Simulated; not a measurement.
# Ge2C (triplet): correlated methods under varied settings

What do other methods and options give for Ge2C (triplet) at this geometry, and how long do they take?

Computed with an electronic-structure code, Gaussian basis. Level: the settings change from run to run.

26 further runs of the same task are left out: 1 for a known fault of the program, 10 that didn't finish, 15 set aside as unsound or not needed.

### Step 1. What is computed

The geometry is a PBE0/def2-TZVP stationary point (not a proven minimum). No spin-orbit coupling is included. The filled d shell of Ge may be among the frozen orbitals whatever the setting's name suggests; the logs give the count.

3 atoms, charge 0, spin multiplicity 3.

Atoms are counted from 1 here; the program's logs count them from 0.

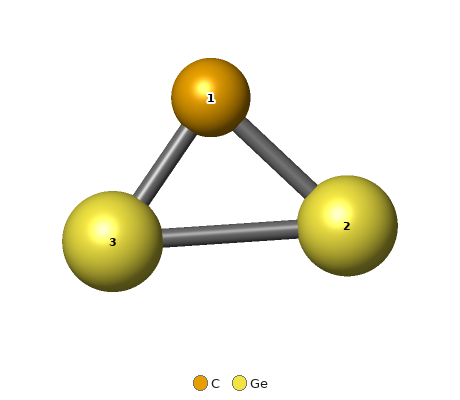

The geometry (carbon amber, germanium yellow); atoms are numbered from 1 in the order of the file.

Coordinates:

```tsv
atom	x (Å)	y (Å)	z (Å)
C1	0.0000	-1.3330	-0.1116
Ge2	0.0000	0.0981	1.2469
Ge3	0.0000	0.1223	-1.2284
```

### Step 2. HF/cc-pVDZ

File in.yaml:

```yaml
crystal:
  periodic: [false, false, false]
  atoms:
    - {symbol: C, position_ang: [0.000000, -1.333040, -0.111610]}
    - {symbol: Ge, position_ang: [0.000000, 0.098128, 1.246869]}
    - {symbol: Ge, position_ang: [0.000000, 0.122284, -1.228415]}
basis:
  gaussian: {orbitals: cc-pVDZ}
magnetization: {spin_polarized: false, initial_magnetization: 2}
hamiltonian: {xc: hf}
output: {forces: true, orbitals: {seedname: orbitals}}
```

Started as:

```bash
> dft run in.yaml --threads 1 --pin off --events-out ev --progress --plain --max-ram 2393MiB
```

Standard output:

```text
Functional definition: HF
  name "HF"
  cite "Fock, Z. Phys. 61, 126 (1930) doi:10.1007/BF01340294"
  parent pbe
  exchange = exact_x
  correlation = 0
791 factors; integrals over basis functions are off by at most 6.1e-4 eV
mean field evaluation 1: about -113969.5783 eV, gradient 2.1e1 eV
mean field evaluation 2: about -113969.5862 eV, gradient 2.1e1 eV
mean field evaluation 4: about -113971.4705 eV, gradient 2.7e0 eV
mean field evaluation 8: about -113971.6718 eV, gradient 5.5e-1 eV
mean field evaluation 16: about -113971.7676 eV, gradient 3.8e-4 eV
mean field evaluation 32: about -113971.2065 eV, gradient 2.2e0 eV
mean field evaluation 64: about -113971.6548 eV, gradient 6.1e-1 eV
mean field evaluation 96: about -113971.6379 eV, gradient 1.7e0 eV
mean field evaluation 128: about -113971.7531 eV, gradient 2.1e-1 eV
mean field -113971.76763771 eV, -4188.3852078470 hartree, gradient 1.8e-5 eV, S^2 2.000000; 4 other end points of the search recorded, 0 dependent functions left out
the calculation of the forces begins
reference -113971.76763771 eV, -4188.3852078470 hartree; 36, 34 occupied and 32, 34 virtual orbitals, 791 factors
Total energy: -113971.76763771 eV, -4188.3852078470 hartree
Atom 0 at     0.000000    -1.333040    -0.111610 Å, force    -0.000000     0.494496     0.079638 eV/Å
Atom 1 at     0.000000     0.098128     1.246869 Å, force     0.000000    -0.273744     0.390910 eV/Å
Atom 2 at     0.000000     0.122284    -1.228415 Å, force     0.000000    -0.220752    -0.470548 eV/Å
Dipole moment:    -0.000000     0.203006    -0.116733 e Å
```

It took 11 s on 1 thread of Intel Xeon Platinum 8259CL at 2.50GHz, shared host.

### Step 3. CISDT/STO-3G

in.yaml: that of step 2 with these lines changed.

```diff
@@ -7,5 +7,4 @@
 basis:
-  gaussian: {orbitals: cc-pVDZ}
+  gaussian: {orbitals: STO-3G}
 magnetization: {spin_polarized: false, initial_magnetization: 2}
-hamiltonian: {xc: hf}
-output: {forces: true, orbitals: {seedname: orbitals}}
+correlation: {active_space: {ras: {orbitals: [5, 2, 5], electrons: 12, max_holes: 3, max_particles: 3}, fixed_orbitals: true}}
```

The command is unchanged.

Standard output, cut to the lines that bear on the results:

```text
Functional definition: HF
  name "HF"
  cite "Fock, Z. Phys. 61, 126 (1930) doi:10.1007/BF01340294"
  parent pbe
[...]
419 factors; integrals over basis functions are off by at most 2.1e-5 eV
[...]
mean field -112673.96205547 eV, -4140.6917323840 hartree, gradient 1.7e-6 eV, S^2 2.000000; 15 other end points of the search recorded, 0 dependent functions left out
reference -112673.96205547 eV, -4140.6917323840 hartree; 36, 34 occupied and 5, 7 virtual orbitals, 419 factors
state -112677.81973057 eV, -4140.8334993289 hartree
Total energy: -112677.81973057 eV, -4140.8334993289 hartree
```

Run time: 12 s. Hardware: 1 thread of Intel Xeon Platinum 8259CL at 2.50GHz, shared host.

From the report: 24,746 determinants.

### Step 4. MP2 on UHF/STO-3G

File in.yaml:

```yaml
crystal:
  periodic: [false, false, false]
  atoms:
    - {symbol: C, position_ang: [0.000000, -1.333040, -0.111610]}
    - {symbol: Ge, position_ang: [0.000000, 0.098128, 1.246869]}
    - {symbol: Ge, position_ang: [0.000000, 0.122284, -1.228415]}
basis:
  gaussian: {orbitals: STO-3G}
magnetization: {spin_polarized: true, initial_magnetization: 2}
correlation: {method: mp2, electrons: all}
output: {forces: true}
```

Launched as before.

Standard output, cut to the lines that bear on the results:

```text
Functional definition: HF
  name "HF"
  cite "Fock, Z. Phys. 61, 126 (1930) doi:10.1007/BF01340294"
  parent pbe
[...]
419 factors; integrals over basis functions are off by at most 2.1e-5 eV
[...]
mean field -112674.37429351 eV, -4140.7068818525 hartree, gradient 1.6e-7 eV, S^2 2.435703; 20 other end points of the search recorded, 0 dependent functions left out
reference -112674.37429351 eV, -4140.7068818525 hartree; 36, 34 occupied and 5, 7 virtual orbitals, 419 factors
second order -3.08503725 eV of doubles, -0.00000000 eV of singles
[...]
Total energy: -112677.45933076 eV, -4140.8202548802 hartree
Atom 0 at     0.000000    -1.333040    -0.111610 Å, force     0.000010     6.149416    -4.068328 eV/Å
Atom 1 at     0.000000     0.098128     1.246869 Å, force     0.000007    -0.348312    -3.512548 eV/Å
Atom 2 at     0.000000     0.122284    -1.228415 Å, force    -0.000017    -5.801105     7.580876 eV/Å
Dipole moment:    -0.283800     0.048265    -0.187885 e Å
```

Run time: 23 s. Hardware: 1 thread of Intel Xeon Platinum 8259CL at 2.50GHz, shared host.

From the report: ⟨S²⟩ of the determinant 2.436 (pure triplet: 2.00).

### Step 5. CCSD(T)/cc-pVDZ

File in.yaml:

```yaml
crystal:
  periodic: [false, false, false]
  atoms:
    - {symbol: C, position_ang: [0.000000, -1.333040, -0.111610]}
    - {symbol: Ge, position_ang: [0.000000, 0.098128, 1.246869]}
    - {symbol: Ge, position_ang: [0.000000, 0.122284, -1.228415]}
basis:
  gaussian: {orbitals: cc-pVDZ}
magnetization: {spin_polarized: false, initial_magnetization: 2}
hamiltonian: {xc: {name: PBE0}}
correlation: {method: ccsd_t, electrons: valence}
scf: {lower_state_search: off}
output: {forces: true}
```

Launched as before.

Standard output, cut to the lines that bear on the results:

```text
Functional definition: PBE0
  name "PBE0"
  cite "Adamo & Barone, J. Chem. Phys. 110, 6158 (1999) doi:10.1063/1.478522"
  cite "Perdew, Burke & Ernzerhof, Phys. Rev. Lett. 77, 3865 (1996) doi:10.1103/PhysRevLett.77.3865"
  parent pbe
[...]
791 factors; integrals over basis functions are off by at most 6.1e-4 eV
[...]
mean field -114051.87937635 eV, -4191.3292599405 hartree, gradient 5.4e-6 eV, S^2 2.000000; 0 other end points of the search recorded, 0 dependent functions left out
19 core orbitals not correlated: weight in the atoms' cores, before any rotation towards them, 1.000 or more for the frozen orbitals, at most 0.000 for the correlated occupied ones
reference -113971.07167311 eV, -4188.3596316198 hartree; 17, 15 occupied and 32, 34 virtual orbitals, 791 factors
second order -9.18701755 eV of doubles, -0.59753796 eV of singles
cycle   1  -8.87312879 eV  change    9.0e-1 eV  update   1.4e-1
[...]
cycle  22  -9.49181326 eV  change   -2.8e-7 eV  update   1.7e-7
perturbative correction -0.68564153 eV, -0.0251968614 hartree
[...]
Total energy: -113981.24912790 eV, -4188.7336461847 hartree
Atom 0 at     0.000000    -1.333040    -0.111610 Å, force     0.000000    -0.967006     0.245336 eV/Å
Atom 1 at     0.000000     0.098128     1.246869 Å, force     0.000000     0.287489     0.467619 eV/Å
Atom 2 at     0.000000     0.122284    -1.228415 Å, force     0.000000     0.679517    -0.712955 eV/Å
Dipole moment:     0.000000     0.353182    -0.086233 e Å
Checks for a lower state left out: starts, cluster_reference, orbital_swaps, neighbouring_geometries, increment
```

Wall time 65 s (1 thread of Intel Xeon Platinum 8259CL at 2.50GHz, shared host); peak memory 0.37 GiB.

From the report: correlation -10.1775 eV; T1 0.015; largest double amplitude 0.10. The orbitals are Kohn-Sham ones, so correlation energy and T1 don't compare with those on Hartree-Fock orbitals.

### Step 6. NEVPT2(4,8)/STO-3G

File in.yaml:

```yaml
crystal:
  periodic: [false, false, false]
  atoms:
    - {symbol: C, position_ang: [0.000000, -1.333040, -0.111610]}
    - {symbol: Ge, position_ang: [0.000000, 0.098128, 1.246869]}
    - {symbol: Ge, position_ang: [0.000000, 0.122284, -1.228415]}
basis:
  gaussian: {orbitals: STO-3G, point_charges: [{charge: 0.50, position_ang: [4.415, 0.734, 0.010]}]}
magnetization: {spin_polarized: false, initial_magnetization: 2}
correlation: {method: sc_nevpt2, electrons: outside_noble_gas, active_space: {window: {electrons: 4, orbitals: 8}}}
accuracy: high
scf: {lower_state_search: light}
```

The command is unchanged.

Standard output:

```text
Functional definition: HF
  name "HF"
  cite "Fock, Z. Phys. 61, 126 (1930) doi:10.1007/BF01340294"
  parent pbe
  exchange = exact_x
  correlation = 0
597 factors; integrals over basis functions are off by at most 3.0e-9 eV
mean field evaluation 1: about -112672.7043 eV, gradient 8.8e0 eV
mean field evaluation 2: about -112672.7584 eV, gradient 8.8e0 eV
mean field evaluation 4: about -112673.4445 eV, gradient 2.1e0 eV
mean field evaluation 8: about -112673.8417 eV, gradient 6.7e-1 eV
mean field evaluation 16: about -112673.9295 eV, gradient 2.7e-5 eV
mean field evaluation 32: about -112673.7284 eV, gradient 1.0e0 eV
mean field evaluation 64: about -112673.9248 eV, gradient 4.4e-1 eV
mean field -112673.92946101 eV, -4140.6905345599 hartree, gradient 1.6e-8 eV, S^2 2.000000; 10 other end points of the search recorded, 0 dependent functions left out
reference -112673.92946101 eV, -4140.6905345599 hartree; 36, 34 occupied and 5, 7 virtual orbitals, 597 factors
state -112675.45496251 eV, -4140.7465957057 hartree
state -112675.45496251 eV, -4140.7465957057 hartree; corrected -112677.61047668 eV, -4140.8258093906 hartree
Total energy: -112677.61047668 eV, -4140.8258093906 hartree
```

Wall time 12 s (1 thread of Intel Xeon Platinum 8259CL at 2.50GHz, shared host).

From the report: 784 determinants; active occupations 1.84, 1.00, 0.97, 0.12, 0.04, 0.02, 0.01, 0.00.

### Step 7. NEVPT2(6,7)/cc-pVDZ

File in.yaml:

```yaml
crystal:
  periodic: [false, false, false]
  atoms:
    - {symbol: C, position_ang: [0.000000, -1.333040, -0.111610]}
    - {symbol: Ge, position_ang: [0.000000, 0.098128, 1.246869]}
    - {symbol: Ge, position_ang: [0.000000, 0.122284, -1.228415]}
basis:
  gaussian: {orbitals: cc-pVDZ}
magnetization: {spin_polarized: false, initial_magnetization: 2}
hamiltonian: {pseudopotentials: {relativity: scalar}}
correlation: {method: sc_nevpt2, electrons: outside_noble_gas, active_space: {window: {electrons: 6, orbitals: 7}}}
output: {forces: true}
```

Launched as before.

Standard output, cut to the lines that bear on the results:

```text
Functional definition: HF
  name "HF"
  cite "Fock, Z. Phys. 61, 126 (1930) doi:10.1007/BF01340294"
  parent pbe
[...]
792 factors; integrals over basis functions are off by at most 6.2e-4 eV
[...]
mean field -114903.71872339 eV, -4222.6337785468 hartree, gradient 2.4e-6 eV, S^2 2.000000; 10 other end points of the search recorded, 0 dependent functions left out
reference -114903.71872339 eV, -4222.6337785468 hartree; 36, 34 occupied and 32, 34 virtual orbitals, 792 factors
state -114905.45045127 eV, -4222.6974183724 hartree
state -114905.45045127 eV, -4222.6974183724 hartree; corrected -114910.78496845 eV, -4222.8934582629 hartree
state -114905.39068445 eV, -4222.6952219825 hartree
state -114905.39068445 eV, -4222.6952219825 hartree; corrected -114910.67287490 eV, -4222.8893389010 hartree
state -114905.45045127 eV, -4222.6974183724 hartree; corrected -114910.78496845 eV, -4222.8934582629 hartree
the orbitals are reached from a further start. From the first start the search ends at -114905.39064934 eV, -4222.6952206922 hartree
[...]
Total energy: -114910.78496845 eV, -4222.8934582629 hartree
Relativity: scalar
Atom 0 at     0.000000    -1.333040    -0.111610 Å, force    -0.000000    -1.289216     0.127443 eV/Å
Atom 1 at     0.000000     0.098128     1.246869 Å, force     0.000000     0.506458     0.029269 eV/Å
Atom 2 at     0.000000     0.122284    -1.228415 Å, force    -0.000000     0.782759    -0.156712 eV/Å
Dipole moment:    -0.000000     0.417424    -0.106491 e Å
```

It took 65 s on 1 thread of Intel Xeon Platinum 8259CL at 2.50GHz, shared host; peak memory 0.27 GiB.

From the report: 625 determinants; active occupations 1.95, 1.93, 1.01, 0.99, 0.08, 0.03, 0.01.

### Step 8. CCSDT(Q) on UHF/STO-3G

File in.yaml:

```yaml
crystal:
  periodic: [false, false, false]
  atoms:
    - {symbol: C, position_ang: [0.000000, -1.333040, -0.111610]}
    - {symbol: Ge, position_ang: [0.000000, 0.098128, 1.246869]}
    - {symbol: Ge, position_ang: [0.000000, 0.122284, -1.228415]}
basis:
  gaussian: {orbitals: STO-3G, point_charges: [{charge: 0.50, position_ang: [2.936, 0.533, 0.565]}]}
magnetization: {spin_polarized: true, initial_magnetization: 2}
correlation: {method: ccsdt_q, electrons: valence}
```

Launched as before.

Standard output, cut to the lines that bear on the results:

```text
Functional definition: HF
  name "HF"
  cite "Fock, Z. Phys. 61, 126 (1930) doi:10.1007/BF01340294"
  parent pbe
[...]
559 factors; integrals over basis functions are off by at most 3.3e-8 eV
[...]
mean field -112674.26301398 eV, -4140.7027924051 hartree, gradient 2.1e-6 eV, S^2 2.398237; 22 other end points of the search recorded, 0 dependent functions left out
determinant -112674.26301398 eV, -4140.7027924051 hartree, with singles and doubles -112678.47307282 eV, -4140.8575092138 hartree
determinant -112673.69224555 eV, -4140.6818170523 hartree, with singles and doubles -112677.98361052 eV, -4140.8395218061 hartree
determinant -112673.65792246 eV, -4140.6805557019 hartree, with singles and doubles -112677.27224090 eV, -4140.8133794549 hartree
determinant -112673.58339560 eV, -4140.6778168905 hartree, with singles and doubles -112676.59759785 eV, -4140.7885867799 hartree
[...]
determinant -112671.04962958 eV, -4140.5847027066 hartree, with singles and doubles -112675.25213571 eV, -4140.7391419585 hartree
determinant -112674.26301398 eV, -4140.7027924051 hartree, with singles and doubles -112678.51969323 eV, -4140.8592224825 hartree
determinant -112673.69224555 eV, -4140.6818170523 hartree, with singles and doubles -112678.00899184 eV, -4140.8404545525 hartree
19 core orbitals not correlated: weight in the atoms' cores, before any rotation towards them, 1.000 or more for the frozen orbitals, at most 0.000 for the correlated occupied ones
reference -112674.26301398 eV, -4140.7027924051 hartree; 17, 15 occupied and 5, 7 virtual orbitals, 559 factors
second order -3.11584471 eV of doubles, -0.00000000 eV of singles
cycle   1  -3.43363788 eV  change   -3.2e-1 eV  update   1.4e-1
[...]
cycle  41  -4.53731978 eV  change    2.1e-7 eV  update   3.9e-6
perturbative correction -0.04793599 eV, -0.0017616150 hartree
Total energy: -112678.84826974 eV, -4140.8712974465 hartree
```

It took 61 s on 1 thread of Intel Xeon Platinum 8259CL at 2.50GHz, shared host; peak memory 0.42 GiB.

From the report: ⟨S²⟩ of the determinant 2.398 (pure triplet: 2.00); correlation -4.5853 eV; T1 0.063; largest double amplitude 0.10.

### Step 9. MP2 on ROHF/cc-pVDZ

File in.yaml:

```yaml
crystal:
  periodic: [false, false, false]
  atoms:
    - {symbol: C, position_ang: [0.000000, -1.333040, -0.111610]}
    - {symbol: Ge, position_ang: [0.000000, 0.098128, 1.246869]}
    - {symbol: Ge, position_ang: [0.000000, 0.122284, -1.228415]}
basis:
  gaussian: {orbitals: cc-pVDZ, point_charges: [{charge: -1.00, position_ang: [4.197, 0.989, 0.404]}]}
magnetization: {spin_polarized: false, initial_magnetization: 2}
correlation: {method: mp2, electrons: valence}
```

The command is unchanged.

Standard output, cut to the lines that bear on the results:

```text
Functional definition: HF
  name "HF"
  cite "Fock, Z. Phys. 61, 126 (1930) doi:10.1007/BF01340294"
  parent pbe
[...]
791 factors; integrals over basis functions are off by at most 7.4e-4 eV
[...]
mean field -113971.98215472 eV, -4188.3930912020 hartree, gradient 1.0e-5 eV, S^2 2.000000; 8 other end points of the search recorded, 0 dependent functions left out
[...]
19 core orbitals not correlated: weight in the atoms' cores, before any rotation towards them, 1.000 or more for the frozen orbitals, at most 0.000 for the correlated occupied ones
reference -113971.98215472 eV, -4188.3930912020 hartree; 17, 15 occupied and 32, 34 virtual orbitals, 791 factors
second order -8.09858767 eV of doubles, -0.14098876 eV of singles
Total energy: -113980.22173115 eV, -4188.6958900507 hartree
```

It took 28 s on 1 thread of Intel Xeon Platinum 8259CL at 2.50GHz, shared host.

### Step 10. BCCD(T) on UHF/cc-pVDZ

File in.yaml:

```yaml
crystal:
  periodic: [false, false, false]
  atoms:
    - {symbol: C, position_ang: [0.000000, -1.333040, -0.111610]}
    - {symbol: Ge, position_ang: [0.000000, 0.098128, 1.246869]}
    - {symbol: Ge, position_ang: [0.000000, 0.122284, -1.228415]}
basis:
  gaussian: {orbitals: cc-pVDZ}
magnetization: {spin_polarized: true, initial_magnetization: 2}
hamiltonian: {pseudopotentials: {relativity: scalar}}
correlation: {method: bccd_t, electrons: outside_noble_gas}
```

The command is unchanged.

Standard output, cut to the lines that bear on the results:

```text
Functional definition: HF
  name "HF"
  cite "Fock, Z. Phys. 61, 126 (1930) doi:10.1007/BF01340294"
  parent pbe
[...]
792 factors; integrals over basis functions are off by at most 6.2e-4 eV
[...]
mean field -114904.04010879 eV, -4222.6455892422 hartree, gradient 2.8e-6 eV, S^2 2.228486; 23 other end points of the search recorded, 0 dependent functions left out
determinant -114904.04010879 eV, -4222.6455892422 hartree, with singles and doubles -114911.59547560 eV, -4222.9232438514 hartree
determinant -114903.63285460 eV, -4222.6306229270 hartree, with singles and doubles -114911.32527890 eV, -4222.9133143058 hartree
determinant -114903.44023574 eV, -4222.6235443145 hartree, with singles and doubles -114910.76801915 eV, -4222.8928353877 hartree
determinant -114903.03583901 eV, -4222.6086830088 hartree, with singles and doubles -114909.95452786 eV, -4222.8629401343 hartree
[...]
determinant -114901.08997280 eV, -4222.5371737444 hartree, with singles and doubles -114908.02296104 eV, -4222.7919563627 hartree
determinant -114904.04010879 eV, -4222.6455892422 hartree, with singles and doubles -114911.64804211 eV, -4222.9251756351 hartree
determinant -114903.63285460 eV, -4222.6306229270 hartree, with singles and doubles -114911.21175148 eV, -4222.9091422502 hartree
29 core orbitals not correlated: weight in the atoms' cores, before any rotation towards them, 0.998 or more for the frozen orbitals, at most 0.002 for the correlated occupied ones
reference -114904.04010879 eV, -4222.6455892422 hartree; 7, 5 occupied and 32, 34 virtual orbitals, 792 factors
second order -6.63198948 eV of doubles, -0.00000000 eV of singles
cycle   1  -7.50158656 eV  change    1.1e-1 eV  update   6.6e-2
[...]
cycle  20  -7.56105681 eV  change   -6.9e-6 eV  update   8.5e-6
perturbative correction -0.58663193 eV, -0.0215583258 hartree
Total energy: -114912.18779753 eV, -4222.9450112807 hartree
Relativity: scalar
```

Run time: 99 s. Hardware: 1 thread of Intel Xeon Platinum 8259CL at 2.50GHz, shared host.

From the report: ⟨S²⟩ of the determinant 2.228 (pure triplet: 2.00); correlation -8.1477 eV; largest double amplitude 0.10.

### Step 11. The runs in one table

```tsv
level	correlated	functions	energy (eV)	time
HF/cc-pVDZ		68	-113971.7676	11 s
CISDT/STO-3G	outside noble gas	41	-112677.8197	12 s
MP2 on UHF/STO-3G	all	41	-112677.4593	23 s
CCSD(T)/cc-pVDZ (on PBE0 orbitals)	valence	68	-113981.2491	65 s
NEVPT2(4,8)/STO-3G (beside a point charge)	outside noble gas	41	-112677.6105	12 s
NEVPT2(6,7)/cc-pVDZ (relativity set)	outside noble gas	68	-114910.7850	65 s
CCSDT(Q) on UHF/STO-3G (beside a point charge)	valence	41	-112678.8483	61 s
MP2 on ROHF/cc-pVDZ (beside a point charge)	valence	68	-113980.2217	28 s
BCCD(T) on UHF/cc-pVDZ (relativity set)	outside noble gas	68	-114912.1878	99 s
```

### Step 12. Summary of results

| quantity | value |
| --- | --- |
| runs | 9 |
| quickest | HF/cc-pVDZ, 11 s |
| slowest | BCCD(T) on UHF/cc-pVDZ (relativity set), 99 s |

**Reading.** Total energies in different bases, with other cores or another treatment of relativity can't be set against each other. BCCD(T) on UHF/cc-pVDZ (relativity set) took 9 times as long as HF/cc-pVDZ; the jobs differ in more than the method.
